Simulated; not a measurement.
# Atomic motion in the optical modes of AlGaN₂

AlGaN₂ (space group P4̄m2, No. 115), a = 3.115 Å and c = 4.384 Å. Drawn is one of the zone-centre modes. The arrows give direction and relative size of each atom's displacement. Modes computed with LDA by linear response on a 3 × 3 × 2 mesh of wavevectors, at the computed lattice constants.

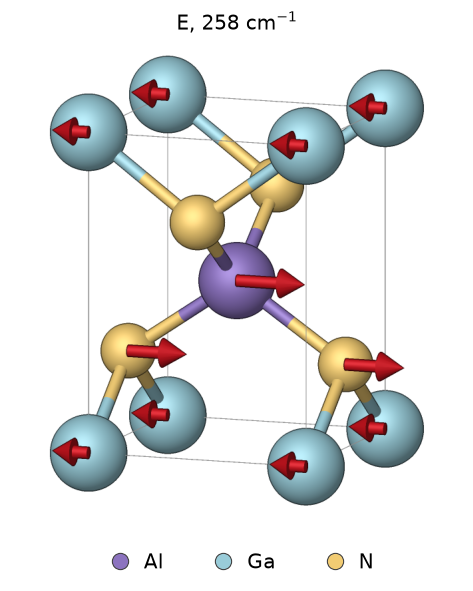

The E mode at 258 cm⁻¹ is twofold, so the motion can also point elsewhere; in it Al has 47 % of the kinetic energy. It absorbs infrared light.

The run says nothing on whether this crystal structure is the stable one.

Measured cost: 2.6 min on 2 threads of AMD EPYC 9R45 (Zen 5), shared host (DFPT phonons, LDA, AlGaN2, 4 atoms, k-mesh 9×9×8, cutoff 420 eV, q-mesh 3×3×2).
